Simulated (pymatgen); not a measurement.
# Ba₂MnZn₂As₂O₂ seen with X-rays and with neutrons

Ba₂MnZn₂As₂O₂, tetragonal, space group I4/mmm (No. 139); a = 4.289 Å and c = 19.761 Å (computed by DFT). The two patterns below are simulations from the same structure, for Cu Kα₁ radiation (1.5406 Å) and neutrons of 1.909 Å (without magnetic scattering). The axis Q = 4π sin θ/λ doesn’t depend on the wavelength, so lines of the same planes stand at the same place.

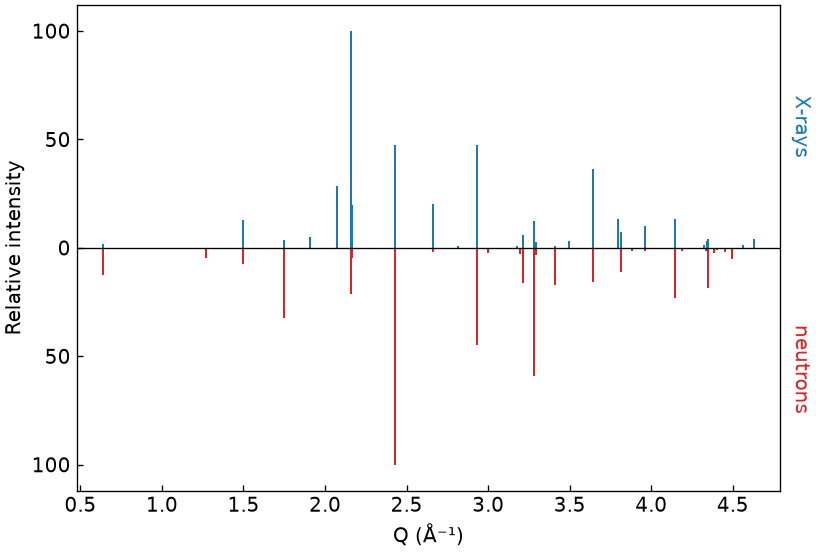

In the range that both cover, (105) (d = 2.906 Å) is the strongest line with X-rays and (114) (d = 2.585 Å) with neutrons. (114) goes from 48 % with X-rays to 100 % with neutrons. (105) goes from 100 % with X-rays to 21 % with neutrons. X-rays scatter from electrons, so Ba with 56 of them outweighs O with 8, and the atoms' scattering falls off towards high Q. Neutrons scatter from nuclei, without such a fall-off, and with scattering lengths that have nothing to do with the number of electrons: 5.1 fm for Ba, 6.6 fm for As, 5.7 fm for Zn, −3.7 fm for Mn and 5.8 fm for O. The negative sign of Mn means a phase opposite to that of the other nuclei. The X-ray pattern was computed with B factors of 1.1 to 1.5 Å², the neutron pattern with B factors of 0.6 to 1.4 Å². Both patterns are scaled to their strongest line in the range shown; lines under about 1 % are missing. The structure is taken as given: this run doesn't tell whether it is the form that the compound takes at room conditions.

Run times and hardware (pymatgen, Ba2MnZn2As2O2), all on 1 thread of Arm Neoverse V2, shared host:

| run | wall time |
| --- | --- |
| X-ray powder pattern | 1.4 s |
| neutron powder pattern | 1.3 s |
